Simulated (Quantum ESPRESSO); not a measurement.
# Collinear magnetic orders of VAu4 with Quantum ESPRESSO, part 2 of 3

Aim: find out which collinear order of VAu4 costs least.

Quantum ESPRESSO 7.5; PBEsol; plane waves with GBRV 1.5 PBEsol potentials, no spin-orbit coupling.

So far, absolute magnetization (μB): step 2 (run 1 (ferro +)) 2.18.

### 3. Run 2 (antiferro q=(0,0,1/2) +−)

This order needs a doubled cell of 10 atoms. The wavevector q is in fractions of the reciprocal vectors of the crystal's primitive cell, as the cells of these inputs are built from it; moments change sign between cells as cos(2π q·R).

Contents of pw.in:

```
&CONTROL
  calculation = 'scf'
  prefix = 'pwscf'
  outdir = './tmp'
  pseudo_dir = './pseudo'
  disk_io = 'nowf'
/
&SYSTEM
  ibrav = 0
  celldm(1) = 8
  nat = 10
  ntyp = 3
  ecutwfc = 40
  ecutrho = 280
  nbnd = 72
  occupations = 'smearing'
  smearing = 'fd'
  degauss = 0.00734986
  nspin = 2
  starting_magnetization(1) = 0.1154
  starting_magnetization(2) = -0.1154
  starting_magnetization(3) = 0
/
&ELECTRONS
  conv_thr = 2d-08
  electron_maxstep = 150
  mixing_beta = 0.3
/
ATOMIC_SPECIES
V1     50.9415 v_pbesol_v1.4.uspp.F.UPF
V2     50.9415 v_pbesol_v1.4.uspp.F.UPF
Au    196.9666 au_pbesol_v1.uspp.F.UPF
CELL_PARAMETERS alat
  -0.7666442138452    0.7666442138452    0.4759813864059
   0.7666442138452   -0.7666442138452    0.4759813864059
   1.5332884276903    1.5332884276903   -0.9519627728117
ATOMIC_POSITIONS crystal
V1      0.0000000000    0.0000000000    0.0000000000
V2      0.0000000000    0.0000000000    0.5000000000
Au      0.6034164200    0.2047435500    0.4040799850
Au      0.6034164200    0.2047435500    0.9040799850
Au      0.3965835800    0.7952564500    0.0959200150
Au      0.3965835800    0.7952564500    0.5959200150
Au      0.2047435500    0.3965835800    0.3006635650
Au      0.2047435500    0.3965835800    0.8006635650
Au      0.7952564500    0.6034164200    0.1993364350
Au      0.7952564500    0.6034164200    0.6993364350
K_POINTS automatic
8 8 4 0 0 0
```

Started as:

```bash
OMP_NUM_THREADS=1 mpirun -n 4 pw.x -nk 4 -in pw.in > pw.out
```

The log of the run:

```text
[banner, memory and clock lines left out]
Program PWSCF v.7.5 starts

     Message from routine setup:
     using ibrav=0 with symmetry is DISCOURAGED, use correct ibrav instead

     bravais-lattice index     =            0
     lattice parameter (alat)  =       8.0000  a.u.
     unit-cell volume          =    1145.8760 (a.u.)^3
     number of atoms/cell      =           10
     number of atomic types    =            3
     number of electrons       =       114.00
     number of Kohn-Sham states=           72
     kinetic-energy cutoff     =      40.0000  Ry
     charge density cutoff     =     280.0000  Ry
     scf convergence threshold =      2.0E-08
     mixing beta               =       0.3000
     number of iterations used =            8  plain     mixing
     Exchange-correlation= SLA  PW   PSX  PSC
                           (   1   4  10   8   0   0   0)

     celldm(1)=   8.000000  celldm(2)=   0.000000  celldm(3)=   0.000000
     celldm(4)=   0.000000  celldm(5)=   0.000000  celldm(6)=   0.000000

     crystal axes: (cart. coord. in units of alat)
               a(1) = (  -0.766644   0.766644   0.475981 )
               a(2) = (   0.766644  -0.766644   0.475981 )
               a(3) = (   1.533288   1.533288  -0.951963 )

     reciprocal axes: (cart. coord. in units 2 pi/alat)
               b(1) = ( -0.000000  0.652193  1.050461 )
               b(2) = (  0.652193 -0.000000  1.050461 )
               b(3) = (  0.326097  0.326097  0.000000 )

     PseudoPot. # 1 for V  read from file:
     v_pbesol_v1.4.uspp.F.UPF
     Pseudo is Ultrasoft + core correction, Zval = 13.0

     PseudoPot. # 2 for V  read from file:
     v_pbesol_v1.4.uspp.F.UPF
     Pseudo is Ultrasoft + core correction, Zval = 13.0

     PseudoPot. # 3 for Au read from file:
     au_pbesol_v1.uspp.F.UPF
     Pseudo is Ultrasoft + core correction, Zval = 11.0

     atomic species   valence    mass     pseudopotential
     V1               13.00    50.94150     V ( 1.00)
     V2               13.00    50.94150     V ( 1.00)
     Au               11.00   196.96660     Au( 1.00)

     Starting magnetic structure
     atomic species   magnetization
     V1              0.115
     V2             -0.115
     Au              0.000

      4 Sym. Ops., with inversion, found

   Cartesian axes

     site n.     atom                  positions (alat units)
         1        V1     tau(   1) = (   0.0000000   0.0000000   0.0000000  )
         2        V2     tau(   2) = (   0.7666442   0.7666442  -0.4759814  )
         3        Au     tau(   3) = (   0.3139309   0.9252114   0.0000000  )
         4        Au     tau(   4) = (   1.0805751   1.6918556  -0.4759814  )
         5        Au     tau(   5) = (   0.4527133  -0.1585672   0.4759814  )
         6        Au     tau(   6) = (   1.2193575   0.6080770   0.0000000  )
         7        Au     tau(   7) = (   0.6080770   0.3139309   0.0000000  )
         8        Au     tau(   8) = (   1.3747212   1.0805751  -0.4759814  )
         9        Au     tau(   9) = (   0.1585672   0.4527133   0.4759814  )
        10        Au     tau(  10) = (   0.9252114   1.2193575   0.0000000  )

     number of k points=    78  Fermi-Dirac smearing, width (Ry)=  0.0073
                       cart. coord. in units 2pi/alat
        k(    1) = (   0.0000000   0.0000000   0.0000000), wk =   0.0039062
        k(    2) = (   0.0815241   0.0815241   0.0000000), wk =   0.0078125
        k(    3) = (  -0.1630483  -0.1630483   0.0000000), wk =   0.0039062
        k(    4) = (   0.0815241  -0.0000000   0.1313077), wk =   0.0156250
        k(    5) = (   0.1630483   0.0815241   0.1313077), wk =   0.0156250
        [... 73 further k-points ...]

     Dense  grid:    90703 G-vectors     FFT dimensions: (  54,  54, 108)

     Smooth grid:    39161 G-vectors     FFT dimensions: (  40,  40,  80)

     Generating pointlists ...
     new r_m :   0.2788 (alat units)  2.2300 (a.u.) for type    1
     new r_m :   0.2788 (alat units)  2.2300 (a.u.) for type    2
     new r_m :   0.2761 (alat units)  2.2085 (a.u.) for type    3

     Initial potential from superposition of free atoms

     starting charge     113.9968, renormalised to     114.0000

     negative rho (up, down):  7.092E-04 7.092E-04
     Starting wfcs are   92 randomized atomic wfcs

     Self-consistent Calculation

     iteration #  1     ecut=    40.00 Ry     beta= 0.30
     Davidson diagonalization with overlap
     ethr =  1.00E-02,  avg # of iterations =  2.5

     negative rho (up, down):  5.088E-04 5.088E-04

     total energy              =   -1205.80042993 Ry
     estimated scf accuracy    <       5.80805491 Ry

     total magnetization       =    -0.00 Bohr mag/cell
     absolute magnetization    =     4.74 Bohr mag/cell

     iteration #  2     ecut=    40.00 Ry     beta= 0.30
     Davidson diagonalization with overlap
     ethr =  5.09E-03,  avg # of iterations =  2.2

     negative rho (up, down):  6.646E-04 6.645E-04

     total energy              =   -1207.51608971 Ry
     estimated scf accuracy    <      10.91997416 Ry

     total magnetization       =     0.00 Bohr mag/cell
     absolute magnetization    =     0.33 Bohr mag/cell

     [... further iterations left out ...]

     iteration # 19     ecut=    40.00 Ry     beta= 0.30
     Davidson diagonalization with overlap
     ethr =  4.85E-11,  avg # of iterations =  2.0

     negative rho (up, down):  1.393E-03 1.393E-03

     total energy              =   -1207.98117914 Ry
     estimated scf accuracy    <       0.00000002 Ry

     total magnetization       =    -0.00 Bohr mag/cell
     absolute magnetization    =     4.93 Bohr mag/cell

     iteration # 20     ecut=    40.00 Ry     beta= 0.30
     Davidson diagonalization with overlap
     ethr =  2.11E-11,  avg # of iterations =  2.0

     negative rho (up, down):  1.394E-03 1.394E-03

     Magnetic moment per site  (integrated on atomic sphere of radius R)
     atom   1 (R=0.279)  charge= 11.4958  magn=  2.0572
     atom   2 (R=0.279)  charge= 11.4957  magn= -2.0572
     atom   3 (R=0.276)  charge=  9.2443  magn= -0.0221
     atom   4 (R=0.276)  charge=  9.2443  magn=  0.0221
     atom   5 (R=0.276)  charge=  9.2443  magn=  0.0221
     atom   6 (R=0.276)  charge=  9.2443  magn= -0.0221
     atom   7 (R=0.276)  charge=  9.2441  magn=  0.0003
     atom   8 (R=0.276)  charge=  9.2441  magn= -0.0003
     atom   9 (R=0.276)  charge=  9.2441  magn= -0.0003
     atom  10 (R=0.276)  charge=  9.2441  magn=  0.0003

     End of self-consistent calculation

     Number of k-points >= 100: set verbosity='high' to print the bands.

     the Fermi energy is    15.2387 ev

!    total energy              =   -1207.98117914 Ry
     estimated scf accuracy    <          7.0E-09 Ry
     smearing contrib. (-TS)   =      -0.02095930 Ry
     internal energy E=F+TS    =   -1207.96021985 Ry

     The total energy is F=E-TS. E is the sum of the following terms:
     one-electron contribution =     -36.30852823 Ry
     hartree contribution      =     136.73757268 Ry
     xc contribution           =    -534.47614013 Ry
     ewald contribution        =    -773.91312417 Ry

     total magnetization       =     0.00 Bohr mag/cell
     absolute magnetization    =     4.93 Bohr mag/cell

     convergence has been achieved in  20 iterations
```

Elapsed: 10 min, on 4 MPI ranks of Arm Neoverse V2, shared host; peak memory 1.9 GiB.

Spin moment in the atom's sphere by atom:

```tsv
atom	spin moment in the atom's sphere (μB)
V1	2.06
V2	-2.06
Au3	-0.02
Au4	0.02
Au5	0.02
Au6	-0.02
Au7	0.00
Au8	0.00
Au9	0.00
Au10	0.00
```

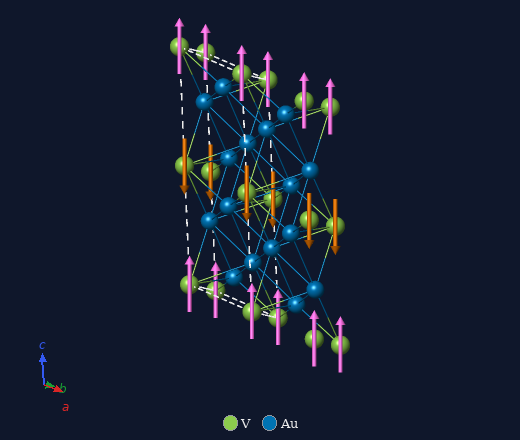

Spin moment in the atom's sphere as arrows, the longest 2.06 μB. Up and down stand for the sign. Arrows give size and sign along the axis of quantisation, drawn up and down the page. The two directions have two colours. Bonds to atoms that aren't drawn are left out. 2×1×1 cells are drawn. Some periodic images of atoms are drawn too.

This step gave:

```yaml
smearing_term_ts: 0.2852 eV
magnetization: 0 μB
absolute_magnetization: 4.934 μB
final_state: antiferromagnetic
```

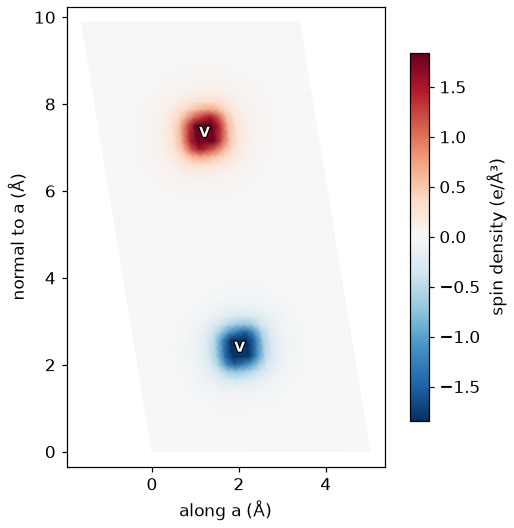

Spin density in the ac plane at fractional y = 0.000, with atoms of V within 0.2 Å of it. The map starts off the cell's origin, so that atoms lie inside it.

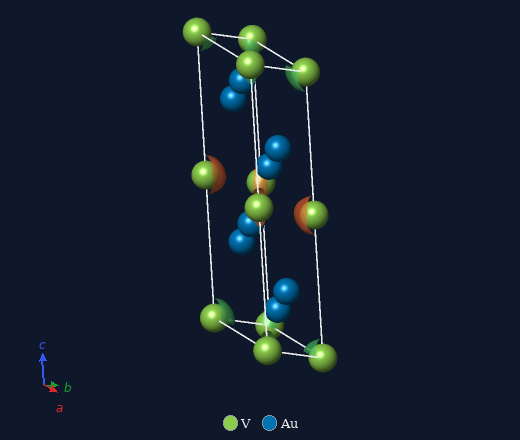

Surfaces of spin density = ±0.36 e/Å³, which hold about 50 % of the integral of its size. The two colours are the two signs.

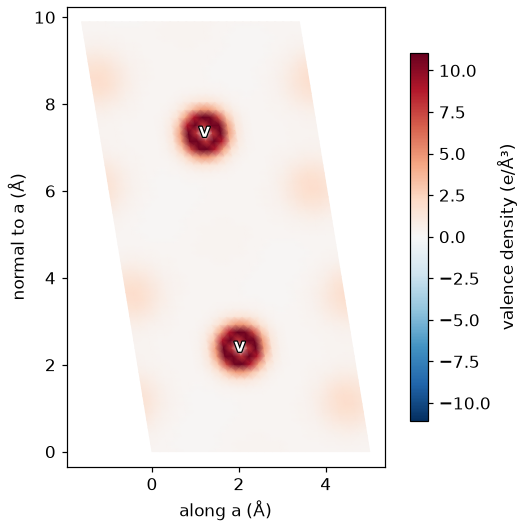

Valence density in the ac plane at fractional y = 0.000, with atoms of V within 0.2 Å of it. It is the smooth field of the valence electrons, not physical close to the nuclei. The map starts off the cell's origin, so that atoms lie inside it.

### 4. Start 3: antiferro q=(0,1/2,0) +−

The cell is doubled to 10 atoms to hold this order.

Contents of pw.in:

```
&CONTROL
  calculation = 'scf'
  prefix = 'pwscf'
  outdir = './tmp'
  pseudo_dir = './pseudo'
  disk_io = 'nowf'
/
&SYSTEM
  ibrav = 0
  celldm(1) = 8
  nat = 10
  ntyp = 3
  ecutwfc = 40
  ecutrho = 280
  nbnd = 72
  occupations = 'smearing'
  smearing = 'fd'
  degauss = 0.00734986
  nspin = 2
  starting_magnetization(1) = 0.1154
  starting_magnetization(2) = -0.1154
  starting_magnetization(3) = 0
/
&ELECTRONS
  conv_thr = 2d-08
  electron_maxstep = 150
  mixing_beta = 0.3
/
ATOMIC_SPECIES
V1     50.9415 v_pbesol_v1.4.uspp.F.UPF
V2     50.9415 v_pbesol_v1.4.uspp.F.UPF
Au    196.9666 au_pbesol_v1.uspp.F.UPF
CELL_PARAMETERS alat
  -0.7666442138452    0.7666442138452    0.4759813864059
   1.5332884276903   -1.5332884276903    0.9519627728117
   0.7666442138452    0.7666442138452   -0.4759813864059
ATOMIC_POSITIONS crystal
V1      0.0000000000    0.0000000000    0.0000000000
V2      0.0000000000    0.5000000000    0.0000000000
Au      0.6034164200    0.1023717750    0.8081599700
Au      0.6034164200    0.6023717750    0.8081599700
Au      0.3965835800    0.3976282250    0.1918400300
Au      0.3965835800    0.8976282250    0.1918400300
Au      0.2047435500    0.1982917900    0.6013271300
Au      0.2047435500    0.6982917900    0.6013271300
Au      0.7952564500    0.3017082100    0.3986728700
Au      0.7952564500    0.8017082100    0.3986728700
K_POINTS automatic
8 4 8 0 0 0
```

The log of the run:

```text
     [... lines left out ...]
Program PWSCF v.7.5 starts
     [... lines left out ...]
     number of atoms/cell      =           10
     [... lines left out ...]
     number of electrons       =       114.00
     number of Kohn-Sham states=           72
     kinetic-energy cutoff     =      40.0000  Ry
     charge density cutoff     =     280.0000  Ry
     scf convergence threshold =      2.0E-08
     [... lines left out ...]
      2 Sym. Ops., with inversion, found
     [... lines left out ...]
     number of k points=   132  Fermi-Dirac smearing, width (Ry)=  0.0073
     [... lines left out ...]
     iteration # 21     ecut=    40.00 Ry     beta= 0.30
     [... lines left out ...]
     Magnetic moment per site  (integrated on atomic sphere of radius R)
     atom   1 (R=0.279)  charge= 11.4943  magn=  2.0692
     atom   2 (R=0.279)  charge= 11.4943  magn= -2.0693
     atom   3 (R=0.276)  charge=  9.2445  magn=  0.0088
     atom   4 (R=0.276)  charge=  9.2445  magn= -0.0088
     atom   5 (R=0.276)  charge=  9.2445  magn= -0.0088
     atom   6 (R=0.276)  charge=  9.2445  magn=  0.0088
     atom   7 (R=0.276)  charge=  9.2447  magn= -0.0072
     atom   8 (R=0.276)  charge=  9.2447  magn=  0.0072
     atom   9 (R=0.276)  charge=  9.2447  magn=  0.0072
     atom  10 (R=0.276)  charge=  9.2447  magn= -0.0072
     [... lines left out ...]
     the Fermi energy is    15.2546 ev
!    total energy              =   -1207.97838509 Ry
     estimated scf accuracy    <          8.0E-09 Ry
     smearing contrib. (-TS)   =      -0.02199347 Ry
     [... lines left out ...]
     total magnetization       =    -0.00 Bohr mag/cell
     absolute magnetization    =     4.97 Bohr mag/cell
     convergence has been achieved in  21 iterations
```

Wall time 18 min (4 MPI ranks); peak memory 2.5 GiB; 72 min of CPU time.

Spin moment in the atom's sphere by atom:

```tsv
atom	spin moment in the atom's sphere (μB)
V1	2.07
V2	-2.07
Au3	0.01
Au4	-0.01
Au5	-0.01
Au6	0.01
Au7	-0.01
Au8	0.01
Au9	0.01
Au10	-0.01
```

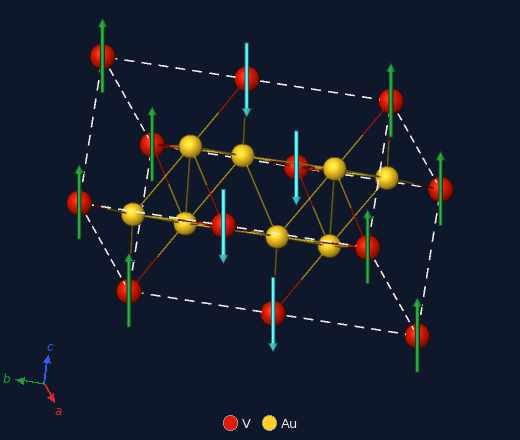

Spin moment in the atom's sphere as arrows, the longest 2.07 μB. Up and down stand for the sign. Arrows give size and sign along the axis of quantisation, drawn up and down the page. The two directions have two colours. Bonds to atoms that aren't drawn are left out. Some periodic images of atoms are drawn too.

Read from the output:

```
smearing term TS       : 0.2992 eV
magnetization          : 0 μB
absolute magnetization : 4.966 μB
final state            : antiferromagnetic
```

### 5. Run 4, typed as no spin polarisation

Contents of pw.in:

```
&CONTROL
  calculation = 'scf'
  prefix = 'pwscf'
  outdir = './tmp'
  pseudo_dir = './pseudo'
  disk_io = 'nowf'
/
&SYSTEM
  ibrav = 0
  celldm(1) = 8
  nat = 5
  ntyp = 2
  ecutwfc = 40
  ecutrho = 280
  nbnd = 38
  occupations = 'smearing'
  smearing = 'fd'
  degauss = 0.00734986
/
&ELECTRONS
  conv_thr = 1d-08
  electron_maxstep = 150
  mixing_beta = 0.3
/
ATOMIC_SPECIES
V      50.9415 v_pbesol_v1.4.uspp.F.UPF
Au    196.9666 au_pbesol_v1.uspp.F.UPF
CELL_PARAMETERS alat
  -0.7666442138452    0.7666442138452    0.4759813864059
   0.7666442138452   -0.7666442138452    0.4759813864059
   0.7666442138452    0.7666442138452   -0.4759813864059
ATOMIC_POSITIONS crystal
V       0.0000000000    0.0000000000    0.0000000000
Au      0.6034164200    0.2047435500    0.8081599700
Au      0.3965835800    0.7952564500    0.1918400300
Au      0.2047435500    0.3965835800    0.6013271300
Au      0.7952564500    0.6034164200    0.3986728700
K_POINTS automatic
8 8 8 0 0 0
```

The log of the run:

```text
     [... lines left out ...]
Program PWSCF v.7.5 starts
     [... lines left out ...]
     number of atoms/cell      =            5
     [... lines left out ...]
     number of electrons       =        57.00
     number of Kohn-Sham states=           38
     kinetic-energy cutoff     =      40.0000  Ry
     charge density cutoff     =     280.0000  Ry
     scf convergence threshold =      1.0E-08
     [... lines left out ...]
      8 Sym. Ops., with inversion, found
     [... lines left out ...]
     number of k points=    78  Fermi-Dirac smearing, width (Ry)=  0.0073
     [... lines left out ...]
     iteration # 15     ecut=    40.00 Ry     beta= 0.30
     [... lines left out ...]
     the Fermi energy is    15.3585 ev
!    total energy              =    -603.96832682 Ry
     estimated scf accuracy    <          8.3E-09 Ry
     smearing contrib. (-TS)   =      -0.01622060 Ry
     [... lines left out ...]
     convergence has been achieved in  15 iterations
```

The job ended after 53 s (4 MPI ranks; peak memory 0.76 GiB; 3.6 min of CPU time).

Numbers from this step:

```
smearing term TS : 0.2207 eV
final state      : non-magnetic (no spin polarisation)
```

### 6. The states side by side

An order is kept where moments of 0.15 μB or more survive with the typed signs; meshes match where a doubled cell samples the same k points as the first cell.

Orders:

```tsv
start	final state	typed order kept	energy over the lowest (meV a seeded atom)	largest site moment (μB)	net moment (μB a cell of the first run)	mesh matched	CPU time (s)
ferro +	ferromagnetic	yes	45.97	1.852	1.961	yes	464.3
antiferro q=(0,0,1/2) +-	antiferromagnetic	yes	0	2.057	0	yes	2469
antiferro q=(0,1/2,0) +-	antiferromagnetic	yes	19.01	2.069	0	yes	4320
no spin polarisation	non-magnetic	-	302.9	0	0	yes	213.3
```

### 7. Energy mapping

E = −Σ J e·e over ordered pairs of unit vectors, so each pair counts twice. As many shells are taken as there are differences of energy, so the couplings are solved for and no residual tests the model; further shells are folded in, and shells whose pairs keep their relative signs in all orders cancel and are not probed. Couplings from the energies:

```tsv
pair	distance (Å)	neighbours an atom	J (meV)
V-V	4.03	2	4.752
V-V	5.013	8	-5.746
```

### 8. The lowest state again, with its states saved

Contents of pw.in:

```
&CONTROL
  calculation = 'scf'
  prefix = 'pwscf'
  outdir = './tmp'
  pseudo_dir = './pseudo'
  disk_io = 'low'
/
&SYSTEM
  ibrav = 0
  celldm(1) = 8
  nat = 10
  ntyp = 3
  ecutwfc = 40
  ecutrho = 280
  nbnd = 76
  occupations = 'smearing'
  smearing = 'fd'
  degauss = 0.00734986
  nspin = 2
  starting_magnetization(1) = 0.1154
  starting_magnetization(2) = -0.1154
  starting_magnetization(3) = 0
/
&ELECTRONS
  conv_thr = 2d-08
  electron_maxstep = 150
  mixing_beta = 0.3
/
ATOMIC_SPECIES
V1     50.9415 v_pbesol_v1.4.uspp.F.UPF
V2     50.9415 v_pbesol_v1.4.uspp.F.UPF
Au    196.9666 au_pbesol_v1.uspp.F.UPF
CELL_PARAMETERS alat
  -0.7666442138452    0.7666442138452    0.4759813864059
   0.7666442138452   -0.7666442138452    0.4759813864059
   1.5332884276903    1.5332884276903   -0.9519627728117
ATOMIC_POSITIONS crystal
V1      0.0000000000    0.0000000000    0.0000000000
V2      0.0000000000    0.0000000000    0.5000000000
Au      0.6034164200    0.2047435500    0.4040799850
Au      0.6034164200    0.2047435500    0.9040799850
Au      0.3965835800    0.7952564500    0.0959200150
Au      0.3965835800    0.7952564500    0.5959200150
Au      0.2047435500    0.3965835800    0.3006635650
Au      0.2047435500    0.3965835800    0.8006635650
Au      0.7952564500    0.6034164200    0.1993364350
Au      0.7952564500    0.6034164200    0.6993364350
K_POINTS automatic
8 8 4 0 0 0
```

The log of the run:

```text
     [... lines left out ...]
Program PWSCF v.7.5 starts
     [... lines left out ...]
     number of atoms/cell      =           10
     [... lines left out ...]
     number of electrons       =       114.00
     number of Kohn-Sham states=           76
     kinetic-energy cutoff     =      40.0000  Ry
     charge density cutoff     =     280.0000  Ry
     scf convergence threshold =      2.0E-08
     [... lines left out ...]
      4 Sym. Ops., with inversion, found
     [... lines left out ...]
     number of k points=    78  Fermi-Dirac smearing, width (Ry)=  0.0073
     [... lines left out ...]
     iteration # 19     ecut=    40.00 Ry     beta= 0.30
     [... lines left out ...]
     Magnetic moment per site  (integrated on atomic sphere of radius R)
     atom   1 (R=0.279)  charge= 11.4958  magn=  2.0572
     atom   2 (R=0.279)  charge= 11.4958  magn= -2.0572
     atom   3 (R=0.276)  charge=  9.2443  magn= -0.0221
     atom   4 (R=0.276)  charge=  9.2443  magn=  0.0221
     atom   5 (R=0.276)  charge=  9.2443  magn=  0.0221
     atom   6 (R=0.276)  charge=  9.2443  magn= -0.0221
     atom   7 (R=0.276)  charge=  9.2441  magn=  0.0003
     atom   8 (R=0.276)  charge=  9.2441  magn= -0.0003
     atom   9 (R=0.276)  charge=  9.2441  magn= -0.0003
     atom  10 (R=0.276)  charge=  9.2441  magn=  0.0003
     [... lines left out ...]
     the Fermi energy is    15.2386 ev
!    total energy              =   -1207.98117914 Ry
     estimated scf accuracy    <       0.00000001 Ry
     smearing contrib. (-TS)   =      -0.02095865 Ry
     [... lines left out ...]
     total magnetization       =     0.00 Bohr mag/cell
     absolute magnetization    =     4.93 Bohr mag/cell
     convergence has been achieved in  19 iterations
```

Elapsed: 10 min, on 4 MPI ranks; peak memory 1.9 GiB; 41 min of CPU time.

Numbers from this step:

| Item | Value |
| --- | --- |
| smearing term TS | 0.2852 eV |
| magnetization | 0 μB |
| absolute magnetization | 4.934 μB |
| final state | antiferromagnetic |
| largest moment | 2.057 μB |

[end of part 2 of 3]

[Logs and program files are shortened in this print: banners, set-up blocks, solver, clock and traceback lines can be left out without a mark of their own.]

[Logs are printed without paths, hosts, clocks, repeated set-up lines and the standing remarks that a program may print on its own settings, such as how far it seeks lower states.]

[Hosts, paths, dates, database ids (printed as entryN), source tags and the programs' standing remarks are cut or masked in the printed files.]

[Where a cell is said to come from a database of computed structures, the database is the Materials Project.]
